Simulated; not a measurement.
# The substitutional impurity In_Zn in ZnO (P6_3mc) at charge −1, part 2 of 2

Wanted: the geometry of In_Zn at charge −1 in ZnO (P6_3mc), and the states that it brings. We take a cell of 72 host atoms with 1 Zn taken out and 1 In put in.

Plane-wave PAW DFT, r2SCAN; relaxation and single points of a defect supercell at fixed charge in a uniform background.

So far: Set-up; Geometry, r2SCAN.

### Step 2. Geometry, r2SCAN (continued)

Level of this step: plane-wave PAW DFT, r2SCAN; relaxation of all atoms of a defect supercell at fixed charge in a uniform background; PAW set soft_1.

Relaxation path:

| step | energy less that of the first step (eV) | largest force component (eV/Å) |
| --- | --- | --- |
| 1 | 0.0000 | 3.3433 |
| 2 | -1.0805 | 1.2444 |
| 3 | -1.5968 | 0.1002 |
| 4 | -1.6049 | 0.0247 |
| 5 | -1.6054 | 0.0433 |
| 6 | -1.6061 | 0.0066 |

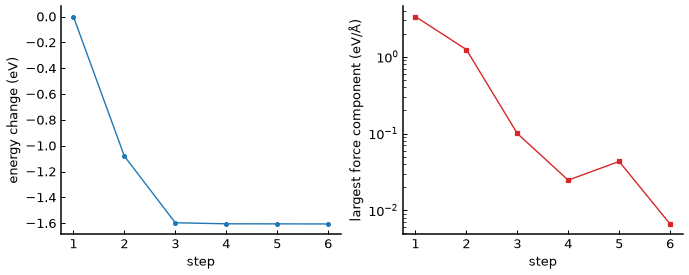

Energy and largest force along the relaxation.

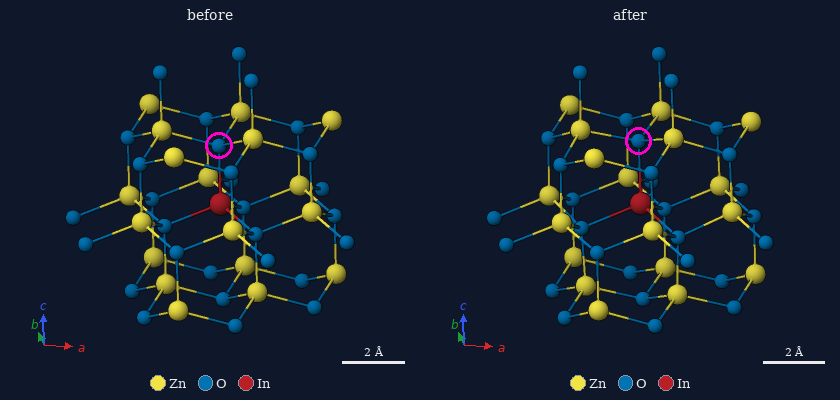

Before and after: the atoms that start within 5 Å of the centre. O40, which moves most, is ringed if it is among them.

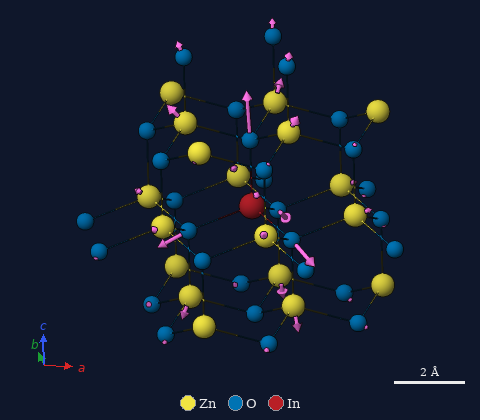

Displacements in the relaxation from the typed sites near the centre, exaggerated, the mean shift taken out; the longest in the cell stands for 0.20 Å.

The atoms that moved most (Å, from the sites as typed, ahead of the random displacement, the mean shift of all atoms taken out):

| atom | dx | dy | dz | length |
| --- | --- | --- | --- | --- |
| O40 | -0.009 | 0.000 | 0.195 | 0.195 |
| O35 | 0.119 | -0.067 | -0.074 | 0.155 |
| O43 | -0.008 | 0.113 | -0.071 | 0.134 |
| O11 | -0.102 | -0.047 | -0.059 | 0.126 |
| Zn13 | -0.047 | -0.028 | 0.059 | 0.080 |
| Zn33 | 0.021 | -0.015 | -0.076 | 0.080 |
| Zn41 | 0.001 | 0.023 | -0.076 | 0.080 |
| Zn45 | 0.003 | 0.048 | 0.061 | 0.078 |

The largest force component ends at 0.0066 eV/Å, within the tolerance of 0.02 eV/Å. The energy fell by 1.61 eV, counted from the randomly displaced start.

Neighbours of In38 at the end:

| atom | distance (Å) |
| --- | --- |
| O11 | 2.116 |
| O43 | 2.116 |
| O35 | 2.119 |
| O40 | 2.141 |
| Zn37 | 3.242 |
| Zn62 | 3.252 |
| Zn30 | 3.256 |
| Zn45 | 3.261 |
| Zn70 | 3.262 |
| O36 | 3.265 |
| Zn13 | 3.267 |
| Zn6 | 3.273 |
| Zn46 | 3.282 |
| Zn14 | 3.290 |
| Zn33 | 3.299 |
| Zn9 | 3.306 |

### Step 3. Single point

The relaxed structure is kept and the sampling changed to a 2×2×2 shifted mesh. This run also reports how far each state near the gap is spread, and the spin density at the nuclei.

The sampling is now a 2×2×2 shifted mesh.

File qm1_M2.point/input.yaml:

```yaml
crystal:
  checkpoint: "../qm1_M2.relax.run"
  host: checkpoint
total_charge: -1
basis:
  ecutwfc: 500
  xc_grid: 2
hamiltonian:
  xc: r2scan
  pseudopotentials: { kind: paw, paw: { folder: soft_1 } }
kpoints:
  mp_grid: { grid: [2, 2, 2], shift: [0.5, 0.5, 0.5] }
magnetization:
  spin_polarized: true
  initial_magnetization: 2
  spin_locking: { lock_magnetization: hard }
scf:
  occupations: { method: fermi_dirac, width: 0.01 }
  max_iter: 80
output:
  forces: true
  eigenvalues: true
  charged_corrections:
    epsilon: [5.3, 5.3, 5.34]
    static_epsilon: [10.07, 10.07, 10.93]
    defect_position: [0.444444, 0.555556, 0.500209]
  eigenstates: { localisation: true }
  populations: true
  efg: {}
  band_densities: [{ bands: [v1, v1] }, { bands: [c1, c1] }]
  write_density: true
  write_potential: true
  volumetric_format: npy
checkpoint:
  read: "../qm1_M2.relax.run"
  write: "../qm1_M2.point.run"
  compress: false
  write_wavefunctions: false
  write_every: 100000
```

Launch:

```console
> dft run input.yaml --threads 4 --pin off --max-ram 15073MiB --backend cpu --events-out ev --progress --plain --runs-dir out
```

Numbers of over 12 decimals in the logs are rounded to 6 here.

What it wrote:

```text
[...]
crystal.checkpoint: the structure is that of <dir>, a `relax` run, at its step 6: its result, under r2scan at a charge of -1 e; 72 atoms read, 0 with a starting moment; crystal.structure_sha256 for this input is
In: output.efg is read without spin–orbit coupling, which moves field gradients at and beside such atoms by some per cent and up to a factor of two; PAW files take it under magnetization.noncollinear and magnetization.spin_orbit
[...]
Crystal: 72 atoms, lattice volume = 850.248 Å³
Basis set: ecut = 500 eV, 21561 PW (Γ), exchange–correlation on 144×144×160 points (8 copies of the dense FFT grid, shifted against one another)
Bands: 398, of which v1, the nominal top of the filled ones, is band 325 counted from 1 (324 counted from 0)
Symmetry: 1 space group operations
[...]
k-points: 4 of 8 (time reversal used)
[...]
Stability of the state it starts from, as read at its close in the collinear treatment: not read, because the mixer in use, unlike msr1, does not test its closes by its own steps (another_mixer); its run was given moments
Starting moments: Σ|m| = 2 μB on 72 of 72 sites; this step starts from the density that it was given
[...]
SCF iter  12: F=-142492.503790 eV  HF=-142492.503790 eV  |F-HF|=2.27e-9  |Δ(HF+E_count)|=   1.06e-8  Δρ=7.46e-7 (↑7.46e-7 ↓7.28e-7)  dr2=1.18e-8  dr2_τ=8.29e-11  dr2_m=9.05e-11  M=2.000 μB ∫|m|=2.084 μB  ethr=4.74e-12  ⟨swp⟩=6.5  Hψ=15896  notcnv=0
SCF 1 converged in 12 iterations: F = -142492.503790 eV  dr2 = 1.18e-8
[...]
this state was not tested for a lower state beside it, because the mixer in use, unlike msr1, does not test its closes by its own steps (another_mixer; see scf.mixing.algorithm and scf.lower_state_search)
SCF converged after 12 iterations
Magnetization: 2.0000 μB (326.0000 up, 324.0000 down)
Absolute magnetization: 2.0949 μB (∫|ρ↑−ρ↓|, with the PAW one-centre terms)
[...]
Per-site moments (μB) at R_I (Å): [(0.00282121, 0.810879), (0.00324097, 0.809880), (0.020339, 0.809098), [... 69 left out ...]
Free energy (F): -142492.503790 eV
[...]
Internal energy: -142492.503790 eV  (E = F + TS)
E sigma→0 (E₀):  -142492.503790 eV
Fermi energy:    9.542316 (↑ 10.316439, ↓ 8.011370) eV
[...]
--- Forces (eV/Å), atoms counted from 1 ---
  atom   1  Zn     0.02622102    -0.00897968    -0.04309435
  atom   2  Zn     0.03081690     0.02123452    -0.01729520
  [... 6 atoms left out ...]
  atom   9  Zn    -0.01547364     0.05148823    -0.05652932
  [... 1 atom left out ...]
  atom  11  O      0.02865858    -0.02735225     0.01235421
  [... 23 atoms left out ...]
  atom  35  O     -0.04469885     0.00854405     0.04320472
  atom  36  O     -0.00165546    -0.01994868     0.05114062
  [... 1 atom left out ...]
  atom  38  In    -0.01139737     0.00161589    -0.00677790
  [... 1 atom left out ...]
  atom  40  O      0.03368650     0.01970508    -0.07835891
  [... 2 atoms left out ...]
  atom  43  O      0.02381502    -0.00761965     0.06272544
  [... 2 atoms left out ...]
  atom  46  Zn    -0.00839758     0.00285202    -0.00036226
  [... 15 atoms left out ...]
  atom  62  Zn     0.02903888    -0.02922908    -0.00093399
  [... 7 atoms left out ...]
  atom  70  Zn    -0.00248084    -0.00564394    -0.03051099
  [... 2 atoms left out ...]
  max |Σ_I F_I| component: 8.77e-3 eV/Å
--- PAW observables at the nuclei: V_zz in 10²¹ V/m², potentials from the cell's mean, atoms counted from 1 ---
  [... 16 lines on atoms farther from the defect left out ...]
  atom   9  Zn V_zz =    +1.808159   η = 0.6223   by run symmetry: allowed
            electrostatic potential = -3945.999940 V   contact ρ = 169866.729279 e/Å³   contact ρ_s (e/Å³): all electrons +0.987924, valence +0.989937
  [... 2 lines on atoms farther from the defect left out ...]
  atom  11  O  V_zz =    -0.479683   η = 0.9777   by run symmetry: allowed
[...]
atom  35  O  V_zz =    +0.297228   η = 0.4452   by run symmetry: allowed
[...]
atom  36  O  V_zz =    -0.666388   η = 0.3642   by run symmetry: allowed
[...]
atom  38  In V_zz =    +0.796043   η = 0.1813   by run symmetry: allowed
[...]
atom  40  O  V_zz =    -0.181227   η = 0.5592   by run symmetry: allowed
[...]
atom  43  O  V_zz =    +0.442137   η = 0.9366   by run symmetry: allowed
[...]
atom  46  Zn V_zz =    -1.041818   η = 0.6610   by run symmetry: allowed
[...]
atom  62  Zn V_zz =    -1.007871   η = 0.9062   by run symmetry: allowed
[...]
atom  70  Zn V_zz =    -1.013109   η = 0.8616   by run symmetry: allowed
[...]
F Makov-Payne    = n/a  (the rows are of the electrons' constant alone; dft place-levels tells what screens the charge)
[...]
--- Band table (eV; the first three rows and the last of 8) ---
[...]
[... further k-points left out ...]
--- Löwdin populations: 72 sites ---
  site symbol       q [e]    m [muB]
     0     Zn     10.5411     0.0237
     1     Zn     10.5460     0.0280
  [... 6 atoms left out ...]
     8     Zn     10.5343     0.0252
  [... 1 atom left out ...]
    10      O      7.1533     0.0587
  [... 23 atoms left out ...]
    34      O      7.1537     0.0669
    35      O      7.3096     0.0237
  [... 1 atom left out ...]
    37     In     12.2945     0.2961
  [... 1 atom left out ...]
    39      O      7.1578     0.0750
  [... 2 atoms left out ...]
    42      O      7.1528     0.0607
  [... 2 atoms left out ...]
    45     Zn     10.5301     0.0217
  [... 15 atoms left out ...]
    61     Zn     10.5308     0.0237
  [... 7 atoms left out ...]
    69     Zn     10.5431     0.0342
  [... 2 atoms left out ...]
  spilling = 0.009091 (of n_electrons = 650.000000)
--- Band densities, each state counted as filled ---
  window                                       electrons  max residual (eV)  cut levels
  bands: [v1, v1]                    1.000000 + 1.000000             2.0e-4           0
  bands: [c1, c1]                    1.000000 + 1.000000             2.1e-4           0
```

It took 7.6 min on 4 threads of Arm Neoverse V2, shared host; peak memory 8.3 GiB.

Under r2SCAN at a 2×2×2 shifted mesh the largest force component on this structure is 0.08 eV/Å.

From eigenstates.tsv, first k-point; energies on the run's zero. The participation number counts the atoms that a state is spread over, of 72; bands count from 0.

| spin | band | energy (eV) | occupation | participation | largest share on | share |
| --- | --- | --- | --- | --- | --- | --- |
| down | 318 | 6.632 | 1.00 | 57.5 | O48 | 0.03 |
| down | 319 | 6.678 | 1.00 | 46.8 | O63 | 0.04 |
| down | 320 | 6.688 | 1.00 | 55.1 | O39 | 0.04 |
| down | 321 | 6.696 | 1.00 | 56.3 | O47 | 0.04 |
| down | 322 | 6.830 | 1.00 | 59.8 | O56 | 0.02 |
| down | 323 | 6.907 | 1.00 | 57.5 | O23 | 0.03 |
| down | 324 | 9.549 | 0.00 | 51.4 | In38 | 0.07 |
| down | 325 | 10.277 | 0.00 | 39.8 | In38 | 0.09 |
| down | 326 | 10.598 | 0.00 | 59.7 | O19 | 0.02 |
| down | 327 | 10.799 | 0.00 | 64.3 | Zn34 | 0.03 |
| down | 328 | 11.317 | 0.00 | 52.6 | In38 | 0.04 |
| up | 320 | 6.657 | 1.00 | 56.6 | O39 | 0.04 |
| up | 321 | 6.663 | 1.00 | 55.6 | O28 | 0.03 |
| up | 322 | 6.795 | 1.00 | 59.2 | O56 | 0.03 |
| up | 323 | 6.875 | 1.00 | 56.5 | O23 | 0.03 |
| up | 324 | 9.358 | 1.00 | 32.7 | In38 | 0.11 |
| up | 325 | 10.085 | 1.00 | 42.6 | In38 | 0.09 |
| up | 326 | 10.536 | 0.00 | 60.0 | O19 | 0.02 |
| up | 327 | 10.715 | 0.00 | 62.5 | Zn34 | 0.03 |
| up | 328 | 11.204 | 0.00 | 53.0 | In38 | 0.04 |
| up | 329 | 11.467 | 0.00 | 58.3 | O63 | 0.03 |
| up | 330 | 11.871 | 0.00 | 41.2 | In38 | 0.09 |

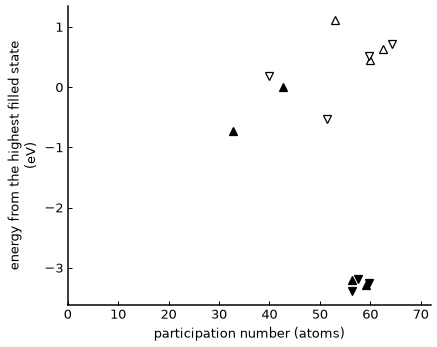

States next to the filling edge at the first k-point: energy against spread. Filled marks are occupied, open marks empty; triangles up and down are the spins.

Under r2SCAN at the first k-point of a 2×2×2 shifted mesh, the highest filled state is spin up, spread over 43 of 72 atoms, and the lowest empty one, 0.54 eV below it, is spin down, spread over 51 of 72 atoms.

Valence electrons by atom (Löwdin), nearest atoms first, with the excess over far atoms of the same element, which can also hold differences between inequivalent host sites (the log counts sites from 0):

| atom | distance from the centre (Å) | electrons | excess |
| --- | --- | --- | --- |
| In38 | 0.04 | 12.295 | - |
| O11 | 2.09 | 7.153 | -0.172 |
| O43 | 2.10 | 7.153 | -0.172 |
| O35 | 2.12 | 7.154 | -0.171 |
| O40 | 2.18 | 7.158 | -0.167 |
| O36 | 3.23 | 7.310 | -0.015 |
| Zn70 | 3.26 | 10.543 | 0.003 |
| Zn46 | 3.27 | 10.530 | -0.010 |

The largest moments in the atoms' spheres: O40 0.08, O35 0.07, O43 0.06, O11 0.06, In38 0.05, O36 0.03 μB.

Contact couplings A = (2/3) μ0 ge μB gN μN ρs / (2S h), for each element's most abundant magnetic isotope:

| atom | isotope | distance from the centre (Å) | contact spin density (e/Å³) | A (MHz) |
| --- | --- | --- | --- | --- |
| In38 | 115In | 0.04 | 33.3 | 2429.8 |
| O40 | 17O | 2.18 | 1.89 | -84.8 |
| O43 | 17O | 2.10 | 1.68 | -75.3 |
| O11 | 17O | 2.09 | 1.66 | -74.8 |
| O35 | 17O | 2.12 | 1.65 | -74.1 |
| O72 | 17O | 3.79 | 0.817 | -36.7 |
| O55 | 17O | 6.74 | 0.806 | -36.2 |
| O8 | 17O | 3.79 | 0.791 | -35.5 |
| O71 | 17O | 5.91 | 0.718 | -32.2 |
| O7 | 17O | 5.91 | 0.714 | -32.1 |

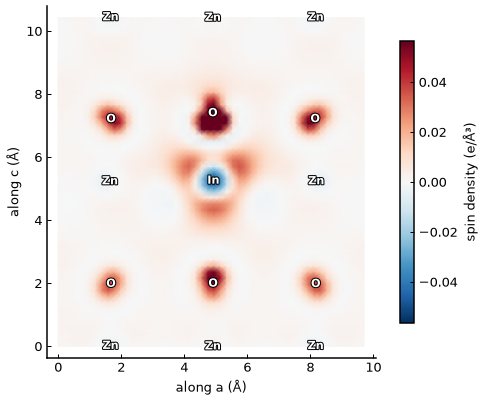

Spin density in the ac plane at fractional y = 0.556, through the centre, with atoms of Zn and O and In within 0.45 Å of it.

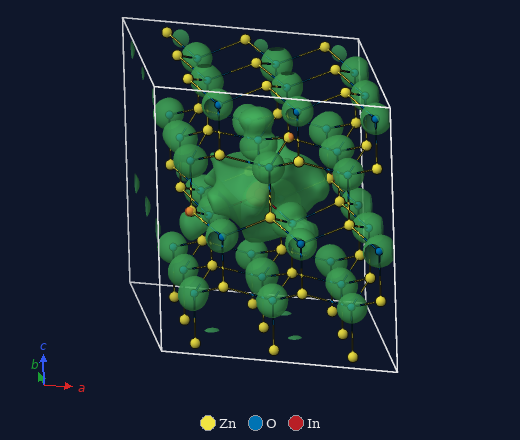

Surfaces of spin density = ±0.0048 e/Å³, which hold about 50 % of the integral of its size. The two colours are the two signs.

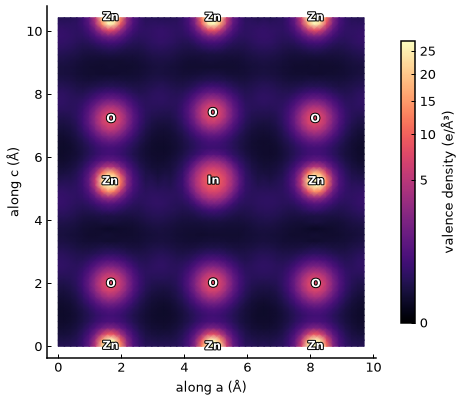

Valence density in the ac plane at fractional y = 0.556, through the centre, with atoms of Zn and O and In within 0.45 Å of it. It is the smooth field of the valence electrons, not physical close to the nuclei. The colour scale is stretched toward low values.

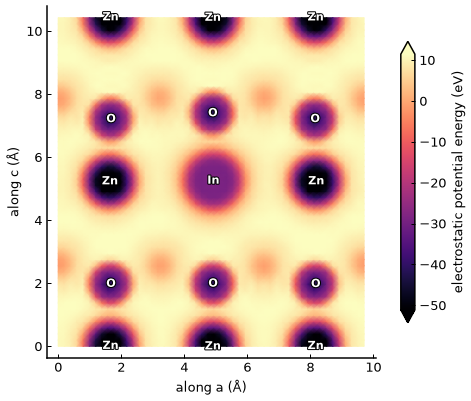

Electrostatic potential energy in the ac plane at fractional y = 0.556, through the centre, with atoms of Zn and O and In within 0.45 Å of it. With pseudopotentials it is smooth inside the atoms' cores, unlike the true potential.

From the caveats of place-levels on the r2SCAN run of this state at a 2×2×2 shifted mesh, each cut to its opening words:

- charge −1 (2 μB): it parts from the run at its places by a charge that spreads by about 2.7 Å along one vector (1.5 Å or more is wide), by its potential at epsilon [5.3, 5.3, [...]
- charge −1 (2 μB): its alignment with the host at atomic sites is doubtful: the mean over the far sites moves by -0.0580 eV from their farther parts to their nearer, more than [...]
- charge −1 (2 μB): its displacements don't fall off away from the defect: farther atoms stand 0.018 Å off the host's places
- charge −1 (2 μB): its moments are held at its close (magnetization.spin_locking), by a field of 0.551 eV a Bohr magneton, and its energy and levels are of the state that this [...]
- charge −1 (2 μB): flagged: stability check not made

### Step 4. Results

| Property | Result |
| --- | --- |
| charge | −1 |
| total moment | 2.00 μB, locked in the input |
| energy over the lowest state of this charge, uncorrected | 0.93 eV |
| energy gained in the first finished relaxation of this state as set up | 1.61 eV, from the randomly displaced start |
| largest displacement from the ideal sites | 0.20 Å |
| neighbours of In38 | O 2.12, O 2.12, O 2.12, O 2.14, Zn 3.24, Zn 3.25, Zn 3.26, Zn 3.26, Zn 3.26, O 3.26, Zn 3.27, Zn 3.27, Zn 3.28, Zn 3.29 Å |
| move of In38 off its site | 0.04 Å |
| highest filled state at the first k-point | spin up, spread over 43 of 72 atoms |
| lowest empty state at the first k-point | 0.54 eV below it, spin down, spread over 51 of 72 atoms |

At charge −1 the cell relaxes by 1.61 eV from its start (a figure that depends in part on that start) in its first finished relaxation; after the last one (r2SCAN) atoms stand up to 0.20 Å from the ideal sites; at the first k-point the highest filled state is spread over 43 of 72 atoms and the lowest empty one lies 0.54 eV below it. place-levels (r2SCAN) holds charge −1 at 0 μB (lowest) and 2 μB (0.95 eV over the lowest), and puts (0/−1) at 1.29 eV (with band filling) above the valence top, with a gap of 1.23 eV. Another run of this charge, with another spin or start, lies 0.93 eV lower under r2SCAN at a 2×2×2 shifted mesh, so this is not the ground state. The energy fell by 1.606 eV from the randomly displaced start; against the sites as typed, O40 ends farthest off, by 0.20 Å, once the mean shift is taken out. Under r2SCAN the spin or a carrier reads as spread out; as far as it is, those hyperfine couplings shrink as the cell grows and aren't those of a centre alone. Limits: r2SCAN makes the gap too small and tends to spread out bound carriers; spin–orbit coupling, which can matter with heavy atoms, is left out.

[Logs are printed without paths, hosts, clocks, repeated set-up lines and the standing remarks that a program may print on its own settings, such as how far it seeks lower states.]

[Hosts, paths, dates, database ids (printed as entryN), source tags and the programs' standing remarks are cut or masked in the printed files.]

[A defect's name tells the site on which it was built; relaxed atoms can leave that site.]

[For some hosts the program warned that the k-mesh of the response run may be too coarse for force constants and the static dielectric constant; such warnings are not shown here.]
